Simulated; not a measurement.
# Relaxation around Ta on the Al site in Al₂HgS₄

Ta on the Al site in Al₂HgS₄, a crystal with space group I4̄: charge state +2, in a supercell of 56 atoms. The atoms were relaxed with PBEsol.

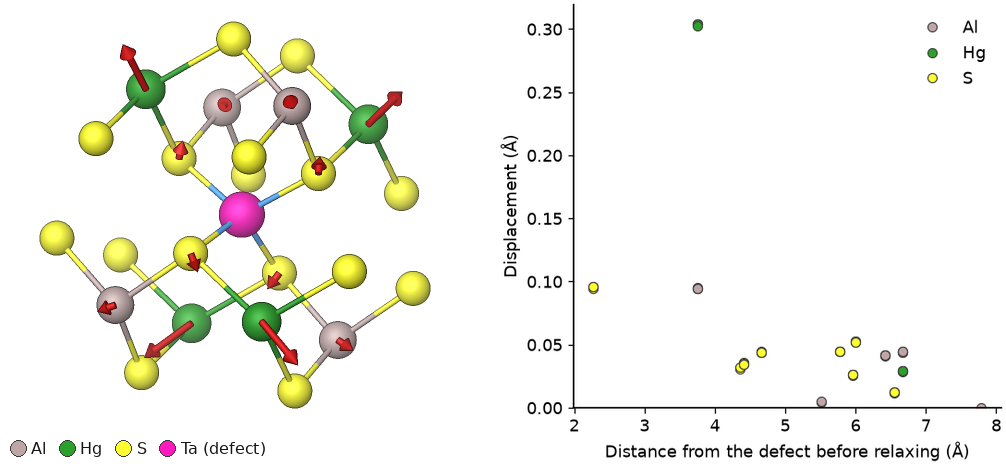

Left: the surroundings of the defect before relaxing, with arrows 5 times as long as the displacements. Right: how far each other atom moves.

The nearest neighbours of the Ta atom are four S. Their distance from it grows from 2.26 to 2.28 Å on average. Most of their motion is sideways. The largest displacement of another atom is 0.30 Å; beyond 5.5 Å, half the shortest distance between a defect and its periodic image, no atom moves by more than 0.06 Å.

Cost of the run (relaxation of atoms, PBEsol, TaAl15Hg8S32, 56 atoms, charge +2, k-mesh 1×1×1, cutoff 420 eV): 96 s of wall time on 4 threads of Arm Neoverse V1, shared host.
